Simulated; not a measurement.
# Si_Zn in ZnO (P6_3mc), charge 0

How does the lattice of ZnO (P6_3mc) respond to Si_Zn at charge 0, and which states lie at the filling edge? The model is a cell of 72 host atoms with 1 Zn taken out and 1 Si put in.

Main program and level: unnamed code; plane-wave PAW DFT, r2SCAN; relaxation and single points of a defect supercell.

### Step 1. The starting structure

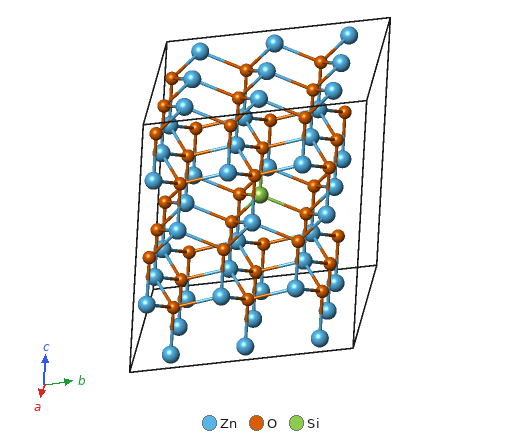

Start, viewed slightly off an axis; zinc blue, oxygen orange, silicon green. Some periodic images of atoms are drawn too.

The cell holds 72 atoms: 35 Zn, 36 O and 1 Si. Its edges and angles: a = 9.705 Å, b = 9.705 Å, c = 10.424 Å, α = 90.0°, β = 90.0°, γ = 120.0°. It derives from ZnO (space group P6_3mc). Nearest the centre at fractional (0.444, 0.556, 0.500): Si38 at 0.00 Å, O11 at 1.97 Å, O43 at 1.97 Å, O35 at 1.97 Å, O40 at 1.98 Å, Zn41 at 3.21 Å, Zn9 at 3.21 Å, Zn13 at 3.21 Å.

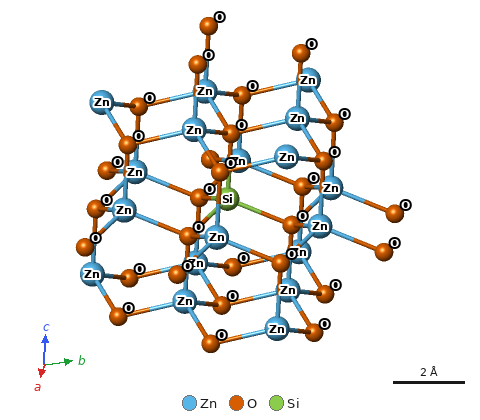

The atoms within 5 Å of the centre.

Screening for the image-charge correction: ε∞ = (5.30, 5.30, 5.34), ε0 = (10.07, 10.07, 10.93), from a response run on this crystal (DFPT, PBEsol) at that run's own cell.

The cell's shortest repeat is 9.7 Å.

The run is spin-polarised, with the moment locked to 2 μB.

### Step 2. Relaxation, r2SCAN

Each atom starts 0.05 Å or so off its site in a random direction: a symmetric start keeps its symmetry, and would miss off-centre moves and Jahn–Teller distortions. Forces are taken at one point at (¼, ¼, ¼). The moment is locked at 2 μB to get this spin state; other moments, where tried, are runs of their own.

Contents of q0_M2.relax/input.yaml:

```yaml
crystal:
  lattice:
    - [9.70468648, 0.0, 0.0]
    - [-4.85234324, 8.40450503, 0.0]
    - [0.0, 0.0, 10.424417]
  atoms:
    - { symbol: Zn, position: [0.22222222, 0.11111111, 0.25020876] }
    - { symbol: Zn, position: [0.11111111, 0.22222222, 0.00020876] }
    - { symbol: O, position: [0.22222222, 0.11111111, 0.43994624] }
    - { symbol: O, position: [0.11111111, 0.22222222, 0.18994624] }
    - { symbol: Zn, position: [0.22222222, 0.11111111, 0.75020876] }
    - { symbol: Zn, position: [0.11111111, 0.22222222, 0.50020876] }
    - { symbol: O, position: [0.22222222, 0.11111111, 0.93994624] }
    - { symbol: O, position: [0.11111111, 0.22222222, 0.68994624] }
    - { symbol: Zn, position: [0.22222222, 0.44444444, 0.25020876] }
    - { symbol: Zn, position: [0.11111111, 0.55555556, 0.00020876] }
    - { symbol: O, position: [0.22222222, 0.44444444, 0.43994624] }
    - { symbol: O, position: [0.11111111, 0.55555556, 0.18994624] }
    - { symbol: Zn, position: [0.22222222, 0.44444444, 0.75020876] }
    - { symbol: Zn, position: [0.11111111, 0.55555556, 0.50020876] }
    - { symbol: O, position: [0.22222222, 0.44444444, 0.93994624] }
    - { symbol: O, position: [0.11111111, 0.55555556, 0.68994624] }
    - { symbol: Zn, position: [0.22222222, 0.77777778, 0.25020876] }
    - { symbol: Zn, position: [0.11111111, 0.88888889, 0.00020876] }
    - { symbol: O, position: [0.22222222, 0.77777778, 0.43994624] }
    - { symbol: O, position: [0.11111111, 0.88888889, 0.18994624] }
    - { symbol: Zn, position: [0.22222222, 0.77777778, 0.75020876] }
    - { symbol: Zn, position: [0.11111111, 0.88888889, 0.50020876] }
    - { symbol: O, position: [0.22222222, 0.77777778, 0.93994624] }
    - { symbol: O, position: [0.11111111, 0.88888889, 0.68994624] }
    - { symbol: Zn, position: [0.55555556, 0.11111111, 0.25020876] }
    - { symbol: Zn, position: [0.44444444, 0.22222222, 0.00020876] }
    - { symbol: O, position: [0.55555556, 0.11111111, 0.43994624] }
    - { symbol: O, position: [0.44444444, 0.22222222, 0.18994624] }
    - { symbol: Zn, position: [0.55555556, 0.11111111, 0.75020876] }
    - { symbol: Zn, position: [0.44444444, 0.22222222, 0.50020876] }
    - { symbol: O, position: [0.55555556, 0.11111111, 0.93994624] }
    - { symbol: O, position: [0.44444444, 0.22222222, 0.68994624] }
    - { symbol: Zn, position: [0.55555556, 0.44444444, 0.25020876] }
    - { symbol: Zn, position: [0.44444444, 0.55555556, 0.00020876] }
    - { symbol: O, position: [0.55555556, 0.44444444, 0.43994624] }
    - { symbol: O, position: [0.44444444, 0.55555556, 0.18994624] }
    - { symbol: Zn, position: [0.55555556, 0.44444444, 0.75020876] }
    - { symbol: Si, position: [0.44444444, 0.55555556, 0.50020876] }
    - { symbol: O, position: [0.55555556, 0.44444444, 0.93994624] }
    - { symbol: O, position: [0.44444444, 0.55555556, 0.68994624] }
    - { symbol: Zn, position: [0.55555556, 0.77777778, 0.25020876] }
    - { symbol: Zn, position: [0.44444444, 0.88888889, 0.00020876] }
    - { symbol: O, position: [0.55555556, 0.77777778, 0.43994624] }
    - { symbol: O, position: [0.44444444, 0.88888889, 0.18994624] }
    - { symbol: Zn, position: [0.55555556, 0.77777778, 0.75020876] }
    - { symbol: Zn, position: [0.44444444, 0.88888889, 0.50020876] }
    - { symbol: O, position: [0.55555556, 0.77777778, 0.93994624] }
    - { symbol: O, position: [0.44444444, 0.88888889, 0.68994624] }
    - { symbol: Zn, position: [0.88888889, 0.11111111, 0.25020876] }
    - { symbol: Zn, position: [0.77777778, 0.22222222, 0.00020876] }
    - { symbol: O, position: [0.88888889, 0.11111111, 0.43994624] }
    - { symbol: O, position: [0.77777778, 0.22222222, 0.18994624] }
    - { symbol: Zn, position: [0.88888889, 0.11111111, 0.75020876] }
    - { symbol: Zn, position: [0.77777778, 0.22222222, 0.50020876] }
    - { symbol: O, position: [0.88888889, 0.11111111, 0.93994624] }
    - { symbol: O, position: [0.77777778, 0.22222222, 0.68994624] }
    - { symbol: Zn, position: [0.88888889, 0.44444444, 0.25020876] }
    - { symbol: Zn, position: [0.77777778, 0.55555556, 0.00020876] }
    - { symbol: O, position: [0.88888889, 0.44444444, 0.43994624] }
    - { symbol: O, position: [0.77777778, 0.55555556, 0.18994624] }
    - { symbol: Zn, position: [0.88888889, 0.44444444, 0.75020876] }
    - { symbol: Zn, position: [0.77777778, 0.55555556, 0.50020876] }
    - { symbol: O, position: [0.88888889, 0.44444444, 0.93994624] }
    - { symbol: O, position: [0.77777778, 0.55555556, 0.68994624] }
    - { symbol: Zn, position: [0.88888889, 0.77777778, 0.25020876] }
    - { symbol: Zn, position: [0.77777778, 0.88888889, 0.00020876] }
    - { symbol: O, position: [0.88888889, 0.77777778, 0.43994624] }
    - { symbol: O, position: [0.77777778, 0.88888889, 0.18994624] }
    - { symbol: Zn, position: [0.88888889, 0.77777778, 0.75020876] }
    - { symbol: Zn, position: [0.77777778, 0.88888889, 0.50020876] }
    - { symbol: O, position: [0.88888889, 0.77777778, 0.93994624] }
    - { symbol: O, position: [0.77777778, 0.88888889, 0.68994624] }
  host:
    repeats: [3, 3, 2]
    atoms:
      - { symbol: Zn, position: [0.66666667, 0.33333333, 0.50041752] }
      - { symbol: Zn, position: [0.33333333, 0.66666667, 0.00041752] }
      - { symbol: O, position: [0.66666667, 0.33333333, 0.87989248] }
      - { symbol: O, position: [0.33333333, 0.66666667, 0.37989248] }
basis:
  ecutwfc: 500
  xc_grid: 2
hamiltonian:
  xc: r2scan
  pseudopotentials: { kind: paw, paw: { folder: soft_1 } }
kpoints:
  mp_grid: { grid: [1, 1, 1], shift: [0.25, 0.25, 0.25] }
magnetization:
  spin_polarized: true
  initial_magnetization: 2
  spin_locking: { lock_magnetization: hard }
scf:
  occupations: { method: fixed }
  max_iter: 100
output:
  forces: true
  charged_corrections:
    epsilon: [5.3, 5.3, 5.34]
    static_epsilon: [10.07, 10.07, 10.93]
    defect_position: [0.444444, 0.555556, 0.500209]
relax:
  f_tol: 0.02
  max_steps: 80
  random_displacement: { amplitude: 0.05, seed: 1218 }
checkpoint:
  write: "../q0_M2.relax.run"
  compress: false
  write_wavefunctions: true
  write_every: 100000
```

Run with:

```
$ dft run input.yaml --threads 4 --pin off --max-ram 15073MiB --backend cpu --events-out ev --progress --plain --runs-dir out
```

Numbers of over 12 decimals in the logs are rounded to 6 here.

Log:

```text
[... repeated set-up lines and file paths are left out, and long positions are rounded to six places ...]
Warning: This run holds its total moment fixed (magnetization.spin_locking.lock_magnetization: hard) and mixes its density by anderson or broyden (scf.mixing.algorithm, typed or taken by auto). [...]
Engine: dft, aarch64-unknown-linux-gnu
Pseudopotentials: kind: paw
Pseudopotential: Zn, paw, valence charge 12, recommended cutoff 500 eV (meta_gga), soft_1/Zn.paw
Pseudopotential: O, paw, valence charge 6, recommended cutoff 500 eV (meta_gga), soft_1/O.paw
Pseudopotential: Si, paw, valence charge 4, recommended cutoff 500 eV (meta_gga), soft_1/Si.paw
Functional definition: r2SCAN
  parameter k0 = 0.174
  parameter k1 = 0.065
  parameter a1 = 4.9479
  exchange = r2scan_x(k0 = k0, k1 = k1, a1 = a1)
  correlation = r2scan_c
Crystal: 72 atoms, lattice volume = 850.248 Å³
Basis set: ecut = 500 eV, 21561 PW (Γ), exchange–correlation on 144×144×160 points (8 copies of the dense FFT grid, shifted against one another)
Bands: 393, of which v1, the nominal top of the filled ones, is band 320 counted from 1 (319 counted from 0)
Symmetry: 1 space group operations
k-points: 1
Non-local potential: Zn, projectors of the file, l = 0: 2, l = 1: 2, l = 2: 3, l = 3: 1
Non-local potential: O, projectors of the file, l = 0: 2, l = 1: 2, l = 2: 1
Non-local potential: Si, projectors of the file, l = 0: 2, l = 1: 2, l = 2: 1
PAW form: soft (Blöchl's): semilocal exchange-correlation on the pseudo side does not see the compensation charge
PAW frozen core: Zn, regenerated for the run's functional (the file was generated under x = pbe(κ = 0.804, μ = 0.219515), c = pbe(β = 0.066725))
PAW frozen core: O, regenerated for the run's functional (the file was generated under x = pbe(κ = 0.804, μ = 0.219515), c = pbe(β = 0.066725))
PAW frozen core: Si, regenerated for the run's functional (the file was generated under x = pbe(κ = 0.804, μ = 0.219515), c = pbe(β = 0.066725))
PAW one-centre angular grid: Zn, 590 points (default); XC on 160 Gauss nodes
PAW one-centre angular grid: O, 302 points (default); XC on 160 Gauss nodes
PAW one-centre angular grid: Si, 302 points (default); XC on 160 Gauss nodes
Initial density: superposition of atomic densities (chi_scale 0.1, normalization cell, long waves kept (reshape's long-wave potential 0.26 eV rms))
Starting moments: Σ|m| = 2 μB on 72 of 72 sites
Initial wavefunctions: pseudopotential atomic-orbital guess
Functional: x = r2scan, c = r2scan; τ floored in thin density (d = 2e-4 eV/Å³)
SCF iter   1: F=—  HF=-137547.897354 eV  |F-HF|=—  |Δ(HF+E_count)|=         —  Δρ=6.47e-2 (↑5.98e-2 ↓6.47e-2)  dr2=7.90e1  dr2_τ=4.09e-1  dr2_m=5.82e-2  M=2.000 μB ∫|m|=2.000 μB  β_m=1.20  ethr=3.10e-3  ⟨swp⟩=5.0  Hψ=2868  notcnv=0  defer=140
preconditioner: auto → Resta (q_TF=auto, 2.602 Å⁻¹)  ε∞=5.6  [insulator: Δε(μ)=0.167 eV  Ē_g=14.976 eV  n_scr=242 (ndim 8)  ℏωp=32.2 eV  f_vac=0.000  ε∞_Penn≈5.6]
spin=Collinear: Resta preconditioning applied to the charge; magnetization (m = ρ↑ − ρ↓) channel mixes plain (no charge-response kernel on spin).
SCF iter   2: F=—  HF=-137531.328783 eV  |F-HF|=—  |Δ(HF+E_count)|=    1.66e1  Δρ=3.31e-2 (↑3.31e-2 ↓3.27e-2)  dr2=2.61e1  dr2_τ=8.86e-2  dr2_m=1.11e-2  M=2.000 μB ∫|m|=2.044 μB  β_m=1.20  ethr=3.10e-3  ⟨swp⟩=2.0  Hψ=1429  notcnv=0  defer=139  κ⁻¹=1.0e0(r=1)
SCF iter   3: F=—  HF=-137527.820676 eV  |F-HF|=—  |Δ(HF+E_count)|=    3.51e0  Δρ=8.82e-3 (↑8.82e-3 ↓8.76e-3)  dr2=2.75e0  dr2_τ=1.61e-2  dr2_m=6.13e-3  M=2.000 μB ∫|m|=2.088 μB  β_m=1.20  ethr=3.10e-3  ⟨swp⟩=3.0  Hψ=1287  notcnv=0  defer=140  κ⁻¹=1.9e-2(r=2)
SCF iter   4: F=—  HF=-137527.311059 eV  |F-HF|=—  |Δ(HF+E_count)|=   5.10e-1  Δρ=4.72e-3 (↑4.50e-3 ↓4.72e-3)  dr2=5.63e-1  dr2_τ=6.75e-3  dr2_m=3.68e-3  M=2.000 μB ∫|m|=2.097 μB  β_m=1.20  ethr=4.30e-4  ⟨swp⟩=2.5  Hψ=1468  notcnv=0  defer=142  κ⁻¹=8.5e-3(r=3)
SCF iter   5: F=—  HF=-137527.647664 eV  |F-HF|=—  |Δ(HF+E_count)|=   3.37e-1  Δρ=3.61e-3 (↑3.61e-3 ↓3.44e-3)  dr2=2.08e-1  dr2_τ=1.68e-3  dr2_m=4.47e-4  M=2.000 μB ∫|m|=2.101 μB  β_m=1.20  ethr=8.79e-5  ⟨swp⟩=3.0  Hψ=1261  notcnv=0  defer=142  κ⁻¹=1.2e-3(r=4)
SCF iter   6: F=—  HF=-137527.777514 eV  |F-HF|=—  |Δ(HF+E_count)|=   1.30e-1  Δρ=1.73e-3 (↑1.45e-3 ↓1.73e-3)  dr2=4.94e-2  dr2_τ=3.60e-4  dr2_m=6.60e-4  M=2.000 μB ∫|m|=2.098 μB  β_m=1.20  ethr=3.25e-5  ⟨swp⟩=2.5  Hψ=1502  notcnv=0  defer=142  κ⁻¹=4.3e-4(r=5)
SCF iter   7: F=—  HF=-137527.763695 eV  |F-HF|=—  |Δ(HF+E_count)|=   1.38e-2  Δρ=6.06e-4 (↑6.06e-4 ↓5.55e-4)  dr2=7.29e-3  dr2_τ=6.03e-5  dr2_m=1.12e-4  M=2.000 μB ∫|m|=2.098 μB  β_m=1.20  ethr=7.72e-6  ⟨swp⟩=2.5  Hψ=1222  notcnv=0  defer=142  κ⁻¹=1.6e-4(r=6)
SCF iter   8: F=—  HF=-137527.759845 eV  |F-HF|=—  |Δ(HF+E_count)|=   3.85e-3  Δρ=3.39e-4 (↑3.39e-4 ↓3.36e-4)  dr2=1.77e-3  dr2_τ=1.84e-5  dr2_m=7.11e-6  M=2.000 μB ∫|m|=2.099 μB  β_m=1.20  ethr=1.14e-6  ⟨swp⟩=2.0  Hψ=1257  notcnv=0  defer=142  κ⁻¹=1.2e-5(r=7)
SCF iter   9: F=—  HF=-137527.766019 eV  |F-HF|=—  |Δ(HF+E_count)|=   6.17e-3  Δρ=2.60e-4 (↑2.60e-4 ↓2.59e-4)  dr2=9.71e-4  dr2_τ=4.90e-6  dr2_m=2.86e-6  M=2.000 μB ∫|m|=2.098 μB  β_m=1.20  ethr=2.77e-7  ⟨swp⟩=2.0  Hψ=1293  notcnv=0  defer=142  κ⁻¹=4.5e-6(r=8)
[...]
relax step   6: F+E_penalty+E_count = -137531.40523559 eV  Δ(F+E_penalty+E_count) = +5.775e-2 eV  max|allowed force component| = 3.993e-1 eV/Å  Δτ_max = 0.1000 Å  (10 SCF iters, dr2 threshold 3.93e-6 eV, rejected (line search))
relax step   7: F+E_penalty+E_count = -137531.48390727 eV  Δ(F+E_penalty+E_count) = -2.092e-2 eV  max|allowed force component| = 8.180e-2 eV/Å  Δτ_max = 0.0339 Å  (12 SCF iters, accepted)
relax step   8: F+E_penalty+E_count = -137531.48889032 eV  Δ(F+E_penalty+E_count) = -4.983e-3 eV  max|allowed force component| = 3.220e-2 eV/Å  Δτ_max = 0.0111 Å  (8 SCF iters, dr2 threshold 4.18e-7 eV, accepted)
[...]
relax step   9: F+E_penalty+E_count = -137531.48923079 eV  Δ(F+E_penalty+E_count) = -3.405e-4 eV  max|allowed force component| = 1.326e-2 eV/Å  Δτ_max = 0.0023 Å  (8 SCF iters, accepted)
NSCF: frozen V_eff on 1 k-points
the band table was solved once a step of the walk had ended and its energy, with any forces and stress, was formed, with the checks that follow a solve (3033 applications of the Hamiltonian). They found nothing against the state; [...]
iter 1 solved again at ethr=4.76e-12 eV; its pass at ethr=3.10e-3 eV (dr2=3.05e-8 eV) is discarded
SCF iter   1: F=—  HF=-137531.489231 eV  |F-HF|=—  |Δ(HF+E_count)|=         —  Δρ=1.03e-6 (↑9.02e-7 ↓1.03e-6)  dr2=3.05e-8  dr2_τ=1.68e-10  dr2_m=2.79e-10  M=2.000 μB ∫|m|=2.090 μB  β_m=1.20  ethr=4.76e-12  ⟨swp⟩=3.0  Hψ=2808  notcnv=0
SCF iter   2: F=-137531.489231 eV  HF=-137531.489231 eV  |F-HF|=7.28e-10  |Δ(HF+E_count)|=   1.89e-9  Δρ=7.08e-7 (↑6.95e-7 ↓7.08e-7)  dr2=1.86e-8  dr2_τ=7.49e-11  dr2_m=1.68e-11  M=2.000 μB ∫|m|=2.090 μB  ethr=4.76e-12  ⟨swp⟩=2.0  Hψ=1434  notcnv=0
SCF 10 converged in 2 iterations: F = -137531.489231 eV  dr2 = 1.86e-8
NSCF: frozen V_eff on 1 k-points
the band table was solved once a step of the walk had ended and its energy, with any forces and stress, was formed, with the checks that follow a solve (2224 applications of the Hamiltonian). They found nothing against the state; [...]
SCF converged after 2 iterations
Stability not checked: this state was not tested for a lower state beside it, because the mixer in use, unlike msr1, does not test its closes by its own steps (another_mixer; see scf.mixing.algorithm and scf.lower_state_search)
Magnetization: 2.0000 μB (321.0000 up, 319.0000 down)
Absolute magnetization: 2.1197 μB (∫|ρ↑−ρ↓|, with the PAW one-centre terms)
Spin contamination: 0.0008 ħ² per cell (⟨S²⟩ above its minimum at these occupations)
Per-site moments (μB) at R_I (Å): [(0.00158822, 0.807865), (0.00290275, 0.810708), (0.020992, 0.802829), [... 69 left out ...]
Free energy (F): -137531.489231 eV
Harris-Foulkes:  -137531.489231 eV  (|F-HF|=7.28e-10)
Internal energy: -137531.489231 eV  (E = F + TS)
E sigma→0 (E₀):  -137531.489231 eV
Fermi energy:    9.787411 (↑ 10.131849, ↓ 6.733880) eV
--- Per-component energies (eV) ---
  E_band       = 805.817666
  E_kinetic    = 11246.680654
  E_local      = -78604.699472  (includes V_loc(G=0)·N_el)
  E_nonlocal   = 30993.325528
  E_hartree    = 29678.948726
  E_xc         = -5031.475362
  E_vxc        = -5491.627959  (∫ρ·V_xc dr)
  E_paw        = -73600.700488  (= ΣΔE_a)
  E_vpaw       = -17019.121709  (= ΣTr[D̂ρ^β])
  E_aug_tail   = 0.011752  (compensation charges beyond the density's cutoff)
  E_vtau       = 323.351158  (kinetic-family band-sum trace: ∫τ·v_τ [+ j·A + Jᵃ·Aᵃ] dr)
  E_ewald      = -52205.962665
  E_core_change = -7.617904  (= ΣΔE_core)
  E_smearing   = -0.000000  (= −TS)
  E_closure    = 0.000000  (closes the sum)
  Σ components = -137531.489231   (vs F -137531.489231, Δ=0.00e0)
--- Forces (eV/Å), atoms counted from 1 ---
  atom   1  Zn     0.00352190    -0.00097632     0.00014760
  atom   2  Zn     0.00010410     0.00146494     0.00125507
  [... 6 atoms left out ...]
  atom   9  Zn    -0.00083319     0.00325872     0.00207681
  [... 1 atom left out ...]
  atom  11  O     -0.00356930    -0.01324312    -0.00153603
  [... 1 atom left out ...]
  atom  13  Zn    -0.00142412    -0.00139557     0.00074451
  [... 19 atoms left out ...]
  atom  33  Zn     0.00195993    -0.00149066     0.00697112
  [... 1 atom left out ...]
  atom  35  O     -0.00214637     0.00066752    -0.00730282
  [... 2 atoms left out ...]
  atom  38  Si     0.00090307     0.00716124     0.00558831
  [... 1 atom left out ...]
  atom  40  O     -0.00357137     0.00229234     0.00198802
  atom  41  Zn    -0.00338092     0.00107199     0.00102140
  [... 1 atom left out ...]
  atom  43  O      0.01024611     0.00037371    -0.00120236
  [... 1 atom left out ...]
  atom  45  Zn    -0.00009035    -0.00190200    -0.00018671
  [... 27 atoms left out ...]
  max |Σ_I F_I| component: 8.40e-4 eV/Å
--- Band table (eV) ---
  k-point 0 ↑: bands = ["-14.0072", "-12.8567", "-12.8173", "-12.8068", [... 385 left out ...] "17.5775", "17.7279", "17.7544", "17.7980"]
  k-point 0 ↓: bands = ["-13.9645", "-12.8162", "-12.7628", "-12.7610", [... 385 left out ...] "17.6460", "17.7900", "17.8192", "17.8581"]
--- Relaxed structure (9 steps of the walk, 7 accepted, 0 SCFs on fresh bases) ---
  F+E_penalty+E_count = -137531.48923079 eV   max|allowed force component| = 1.326e-2 eV/Å
  atoms:
    - { symbol: Zn, position: [0.222038, 0.110141, 0.249495] }
    - { symbol: Zn, position: [0.110839, 0.222317, 0.000810] }
    [... 6 atoms left out ...]
    - { symbol: Zn, position: [0.222989, 0.444839, 0.246479] }
    [... 1 atom left out ...]
    - { symbol: O, position: [0.260043, 0.460793, 0.448826] }
    [... 1 atom left out ...]
    - { symbol: Zn, position: [0.216887, 0.441751, 0.749819] }
    [... 19 atoms left out ...]
    - { symbol: Zn, position: [0.555678, 0.445028, 0.246185] }
    [... 1 atom left out ...]
    - { symbol: O, position: [0.540021, 0.460616, 0.449717] }
    [... 2 atoms left out ...]
    - { symbol: Si, position: [0.446098, 0.553854, 0.501557] }
    [... 1 atom left out ...]
    - { symbol: O, position: [0.446076, 0.553540, 0.661079] }
    - { symbol: Zn, position: [0.555228, 0.777115, 0.246857] }
    [... 1 atom left out ...]
    - { symbol: O, position: [0.539263, 0.740312, 0.449673] }
    [... 1 atom left out ...]
    - { symbol: Zn, position: [0.557692, 0.782581, 0.749292] }
    [... 27 atoms left out ...]
```

It took 14 min on 4 threads of Arm Neoverse V1, shared host; peak memory 5 GiB; 54 min of CPU time.

[end of part 1 of 2]

[Logs are printed without paths, hosts, clocks, repeated set-up lines and the standing remarks that a program may print on its own settings, such as how far it seeks lower states.]

[Hosts, paths, dates, database ids (printed as entryN), source tags and the programs' standing remarks are cut or masked in the printed files.]

[A defect's name tells the site on which it was built; relaxed atoms can leave that site.]

[For some hosts the program warned that the k-mesh of the response run may be too coarse for force constants and the static dielectric constant; such warnings are not shown here.]
